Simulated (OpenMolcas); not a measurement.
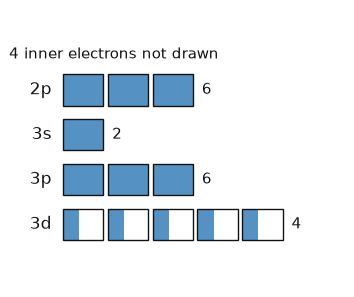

The outer shells of the leading configuration of the lowest level: a box for each of the 2l + 1 orbitals, shaded by the share of the shell that is filled, with the electron count at the right.

# Cu⁷⁺: multiconfigurational calculation (part 1 of 2)

System: Cu⁷⁺.
Method: state-averaged CASSCF, active space 4 electrons in the shell 3d, basis ANO-R3, X2C scalar Hamiltonian, spin-orbit coupling by RASSI with atomic mean-field integrals (OpenMolcas).

**The input**
```
&GATEWAY
Coord
1

Cu 0.0 0.0 0.0
Basis=ANO-R3
Group=XYZ
NoMove
AngMom=0.0 0.0 0.0
AMFI
&SEWARD
&RASSCF
FileOrb=start.orb
Symmetry=1
Spin=5
nActEl=4 0 0
Inactive=3 6
Ras2=5 0
CIRoot=5 5 1
SDav=5
CIMx=300
Iter=120 100
PrWF=0.3
OrbListing=Nothing
MaxOrb=0
Atom
>>> COPY $Project.JobIph JOB001
&RASSCF
FileOrb=start.orb
Symmetry=1
Spin=3
nActEl=4 0 0
Inactive=3 6
Ras2=5 0
CIRoot=35 35 1
SDav=45
CIMx=300
Iter=120 100
PrWF=0.3
OrbListing=Nothing
MaxOrb=0
Atom
>>> COPY $Project.JobIph JOB002
&RASSCF
FileOrb=start.orb
Symmetry=1
Spin=1
nActEl=4 0 0
Inactive=3 6
Ras2=5 0
CIRoot=28 28 1
SDav=50
CIMx=300
Iter=120 100
PrWF=0.3
OrbListing=Nothing
MaxOrb=0
Atom
>>> COPY $Project.JobIph JOB003
&RASSI
NrOfJobIphs=3 5 30 22
1 2 3 4 5
1 2 3 4 5 6 7 8 9 10 11 12 13 14 15 16 17 18 19 20 21 22 23 24 25 26 27
28 29 30
1 2 3 4 5 6 7 8 9 10 11 12 13 14 15 16 17 18 19 20 21 22
IphNames
JOB001
JOB002
JOB003
EJob
SpinOrbit
DIPRint=1.0
SOCoupling=1000.0
Subsets=2
MEES
Property=10
'ANGMOM' 1 'ANGMOM' 2 'ANGMOM' 3 'MLTPL  1' 1 'MLTPL  1' 2 'MLTPL  1' 3
'AMFI' 1 'AMFI' 2 'AMFI' 3 'MLTPL  2' 6
SOProperty=3
'ANGMOM' 1 'ANGMOM' 2 'ANGMOM' 3
```

The file start.orb holds starting orbitals from an earlier step. A driver script formed the levels outside the program, from RASSI's spin-orbit matrix and the active-space energies, averaged over the components of each term or state.

Launched with:
```bash
OMP_NUM_THREADS=1 MOLCAS_MEM=2252 MOLCAS_PROJECT=a pymolcas a.inp > a.log  # once for each step of the input, in one work folder
```

**The program's output (extracts)**
```
--- SEWARD ---
Basis set label: CU.ANO-R...7S5P5D3F2G1H.

      Electronic valence basis set:
      ------------------
      Associated Effective Charge  29.000000 au
      Associated Actual Charge     29.000000 au
      Nuclear Model: Finite nucleus - Gaussian distribution
        Gaussian exponent, Xi/bohr**(-2):  2.76660E+08

      Shell  nPrim  nBasis  Cartesian Spherical Contaminant
         s      21       7        X
         p      13       5        X
         d       9       5                 X
         f       5       3                 X
         g       4       2                 X
         h       3       1                 X
                  Relativistic X2C integrals
                  Atomic mean-field integrals
--- RASSCF ---
Wave function specifications:
      -----------------------------

      Number of closed shell electrons          18
      Number of electrons in active shells       4
      Max number of holes in RAS1 space          0
      Max nr of electrons in RAS3 space          0
      Number of inactive orbitals                9
      Number of active orbitals                  5
      Number of secondary orbitals              83
      Spin quantum number                      2.0
      State symmetry                             1
Orbital specifications:
      -----------------------

      Symmetry species                           1   2
                                                ag  au
      Frozen orbitals                            0   0
      Inactive orbitals                          3   6
      Active orbitals                            5   0
      RAS1 orbitals                              0   0
      RAS2 orbitals                              5   0
      RAS3 orbitals                              0   0
      Secondary orbitals                        42  41
      Deleted orbitals                           0   0
      Number of basis functions                 50  47
      Number of CSFs                             5
      Number of root(s) required                 5
      Iter CI   SX   CI       RASSCF       Energy    max ROT     max BLB   max BLB  Level Ln srch  Step   QN
          iter iter root      energy       change     param      element    value   shift minimum  type update
 Nr of preliminary CI iterations:   1
      Total energies have been shifted. Add                -1000.00 au
        1   1    2    0  -637.32882293    0.00E+00  -3.57E-08    3  12 1  4.95E-07   0.00   0.00    SX    NO
        2   1    2    0  -637.32882293   -2.96E-12  -5.81E-09    3  12 1  1.29E-07   0.00   0.00    SX    NO
        3   1    2    0  -637.32882293    2.27E-13   3.07E-09    6  14 2  5.19E-08   0.00   0.00    SX    NO
        4   1    1    0  -637.32882293    0.00E+00   0.00E+00    3  10 1  2.02E-08   0.00   0.00    SX    NO
      Convergence after  4 iterations
        5   1    1    0  -637.32882293    6.82E-13   0.00E+00    3  10 1  2.02E-08   0.00   0.00    SX    NO
      Natural orbitals and occupation numbers for root  1
      sym 1:   1.000000   1.000000   1.000000  -0.000000   1.000000
      Natural orbitals and occupation numbers for root  2
      sym 1:   1.000000   0.000000   1.000000   1.000000   1.000000
      Natural orbitals and occupation numbers for root  3
      sym 1:  -0.000000   1.000000   1.000000   1.000000   1.000000
::    RASSCF root number  1 Total energy:  -1637.32882293
::    RASSCF root number  2 Total energy:  -1637.32882293
::    RASSCF root number  3 Total energy:  -1637.32882293
::    RASSCF root number  4 Total energy:  -1637.32882293
::    RASSCF root number  5 Total energy:  -1637.32882293
--- RASSCF ---
Wave function specifications:
      -----------------------------

      Number of closed shell electrons          18
      Number of electrons in active shells       4
      Max number of holes in RAS1 space          0
      Max nr of electrons in RAS3 space          0
      Number of inactive orbitals                9
      Number of active orbitals                  5
      Number of secondary orbitals              83
      Spin quantum number                      1.0
      State symmetry                             1
Orbital specifications:
      -----------------------

      Symmetry species                           1   2
                                                ag  au
      Frozen orbitals                            0   0
      Inactive orbitals                          3   6
      Active orbitals                            5   0
      RAS1 orbitals                              0   0
      RAS2 orbitals                              5   0
      RAS3 orbitals                              0   0
      Secondary orbitals                        42  41
      Deleted orbitals                           0   0
      Number of basis functions                 50  47
      Number of CSFs                            45
      Number of root(s) required                35
      Iter CI   SX   CI       RASSCF       Energy    max ROT     max BLB   max BLB  Level Ln srch  Step   QN
          iter iter root      energy       change     param      element    value   shift minimum  type update
 Nr of preliminary CI iterations:   1
      Total energies have been shifted. Add                -1000.00 au
        1   1    5    0  -637.13225740    0.00E+00   5.79E-03    5  14 1 -1.63E-02*  0.00   0.00    SX    NO
        2   1    8    0  -637.13287164   -6.14E-04* -9.59E-04    3  12 1 -7.35E-03*  0.00   0.00    SX    NO
        3   1    8    0  -637.13289927   -2.76E-05*  3.62E-04    6  11 2  1.91E-03*  0.00   0.00    SX    NO
        4   1    7    0  -637.13290233   -3.06E-06* -1.16E-04    6  11 2 -7.35E-04*  0.00   0.00    SX    NO
        5   1    7    0  -637.13290270   -3.67E-07*  3.05E-05    6  11 2  2.48E-04*  0.00   0.74    QN   YES
        6   1    3    0  -637.13290275   -5.06E-08*  1.00E-07    3  12 1 -1.26E-06   0.00   1.00    QN   YES
        7   1    2    0  -637.13290275   -2.50E-12   1.11E-08    3  12 1 -1.52E-07   0.00   1.02    QN   YES
      Convergence after  7 iterations
        8   1    2    0  -637.13290275    0.00E+00   1.11E-08    5  29 1 -4.56E-08   0.00   1.02    QN   YES
      Natural orbitals and occupation numbers for root  1
      sym 1:   0.786050   1.119926   0.954222   0.468707   0.671095
      Natural orbitals and occupation numbers for root  2
      sym 1:   0.457941   1.072091   0.814400   0.676537   0.979031
      Natural orbitals and occupation numbers for root  3
      sym 1:   0.961439   0.478158   0.640829   1.087287   0.832287
::    RASSCF root number  1 Total energy:  -1637.16491202
::    RASSCF root number  2 Total energy:  -1637.16491202
::    RASSCF root number  3 Total energy:  -1637.16491202
::    RASSCF root number  4 Total energy:  -1637.16491202
::    RASSCF root number  5 Total energy:  -1637.16491202
::    RASSCF root number  6 Total energy:  -1637.16491202
::    RASSCF root number  7 Total energy:  -1637.16491202
::    RASSCF root number  8 Total energy:  -1637.16491202
::    RASSCF root number  9 Total energy:  -1637.16491202
::    RASSCF root number 10 Total energy:  -1637.16491202
::    RASSCF root number 11 Total energy:  -1637.16491202
::    RASSCF root number 12 Total energy:  -1637.14543042
::    RASSCF root number 13 Total energy:  -1637.14543042
::    RASSCF root number 14 Total energy:  -1637.14543042
::    RASSCF root number 15 Total energy:  -1637.14043666
::    RASSCF root number 16 Total energy:  -1637.14043666
::    RASSCF root number 17 Total energy:  -1637.14043666
::    RASSCF root number 18 Total energy:  -1637.14043666
::    RASSCF root number 19 Total energy:  -1637.14043666
::    RASSCF root number 20 Total energy:  -1637.14043666
::    RASSCF root number 21 Total energy:  -1637.14043666
::    RASSCF root number 22 Total energy:  -1637.12250478
::    RASSCF root number 23 Total energy:  -1637.12250478
::    RASSCF root number 24 Total energy:  -1637.12250478
::    RASSCF root number 25 Total energy:  -1637.12250478
::    RASSCF root number 26 Total energy:  -1637.12250478
::    RASSCF root number 27 Total energy:  -1637.12250478
::    RASSCF root number 28 Total energy:  -1637.12250478
::    RASSCF root number 29 Total energy:  -1637.12250478
::    RASSCF root number 30 Total energy:  -1637.12250478
--- RASSCF ---
Wave function specifications:
      -----------------------------

      Number of closed shell electrons          18
      Number of electrons in active shells       4
      Max number of holes in RAS1 space          0
      Max nr of electrons in RAS3 space          0
      Number of inactive orbitals                9
      Number of active orbitals                  5
      Number of secondary orbitals              83
      Spin quantum number                      0.0
      State symmetry                             1
Orbital specifications:
      -----------------------

      Symmetry species                           1   2
                                                ag  au
      Frozen orbitals                            0   0
      Inactive orbitals                          3   6
      Active orbitals                            5   0
      RAS1 orbitals                              0   0
      RAS2 orbitals                              5   0
      RAS3 orbitals                              0   0
      Secondary orbitals                        42  41
      Deleted orbitals                           0   0
      Number of basis functions                 50  47
      Number of CSFs                            50
      Number of root(s) required                28
      Iter CI   SX   CI       RASSCF       Energy    max ROT     max BLB   max BLB  Level Ln srch  Step   QN
          iter iter root      energy       change     param      element    value   shift minimum  type update
 Nr of preliminary CI iterations:   1
      Total energies have been shifted. Add                -1000.00 au
        1   1    5    0  -637.06301359    0.00E+00  -1.92E-03    5  14 1 -5.37E-03*  0.00   0.00    SX    NO
        2   1    8    0  -637.06310125   -8.77E-05*  3.08E-04    3  12 1 -2.69E-03*  0.00   0.00    SX    NO
        3   1    7    0  -637.06310497   -3.72E-06*  1.16E-04    6  11 2  7.14E-04*  0.00   0.00    SX    NO
        4   1    7    0  -637.06310538   -4.16E-07* -3.76E-05    6  11 2 -2.75E-04*  0.00   0.00    SX    NO
        5   1    6    0  -637.06310543   -5.04E-08* -9.90E-06    6  11 2  9.34E-05   0.00   0.74    QN   YES
        6   1    2    0  -637.06310544   -7.02E-09  -2.67E-08    3  12 1 -3.96E-07   0.00   1.00    QN   YES
      Convergence after  6 iterations
        7   1    2    0  -637.06310544    2.05E-12  -2.67E-08    3  12 1 -1.32E-07   0.00   1.00    QN   YES
      Natural orbitals and occupation numbers for root  1
      sym 1:   1.014449   1.075191   0.242585   0.690757   0.977019
      Natural orbitals and occupation numbers for root  2
      sym 1:   0.383096   1.138644   0.616137   0.778685   1.083439
      Natural orbitals and occupation numbers for root  3
      sym 1:   0.450327   0.980537   1.112062   0.670308   0.786767
::    RASSCF root number  1 Total energy:  -1637.08331983
::    RASSCF root number  2 Total energy:  -1637.08331983
::    RASSCF root number  3 Total energy:  -1637.08331983
::    RASSCF root number  4 Total energy:  -1637.08331983
::    RASSCF root number  5 Total energy:  -1637.08331983
::    RASSCF root number  6 Total energy:  -1637.08331983
::    RASSCF root number  7 Total energy:  -1637.08331983
::    RASSCF root number  8 Total energy:  -1637.08331983
::    RASSCF root number  9 Total energy:  -1637.08331983
::    RASSCF root number 10 Total energy:  -1637.08331983
::    RASSCF root number 11 Total energy:  -1637.08331983
::    RASSCF root number 12 Total energy:  -1637.08331983
::    RASSCF root number 13 Total energy:  -1637.08331983
::    RASSCF root number 14 Total energy:  -1637.06947087
::    RASSCF root number 15 Total energy:  -1637.06947087
::    RASSCF root number 16 Total energy:  -1637.06947087
::    RASSCF root number 17 Total energy:  -1637.06947087
::    RASSCF root number 18 Total energy:  -1637.06947087
::    RASSCF root number 19 Total energy:  -1637.06947087
::    RASSCF root number 20 Total energy:  -1637.06947087
::    RASSCF root number 21 Total energy:  -1637.06947087
::    RASSCF root number 22 Total energy:  -1637.06947087
::    RASSCF root number 23 Total energy:  -1637.02676364
::    RASSCF root number 24 Total energy:  -1637.00635862
::    RASSCF root number 25 Total energy:  -1637.00635862
::    RASSCF root number 26 Total energy:  -1637.00635862
::    RASSCF root number 27 Total energy:  -1637.00635862
::    RASSCF root number 28 Total energy:  -1637.00635862
```

(Continued in part 2.) Outcome of the run: converged.

Run time: the OpenMolcas run behind this took 45 s (wall time) on one thread of Intel Xeon Platinum 8259CL (Skylake/Cascade Lake). The host was shared with other jobs.
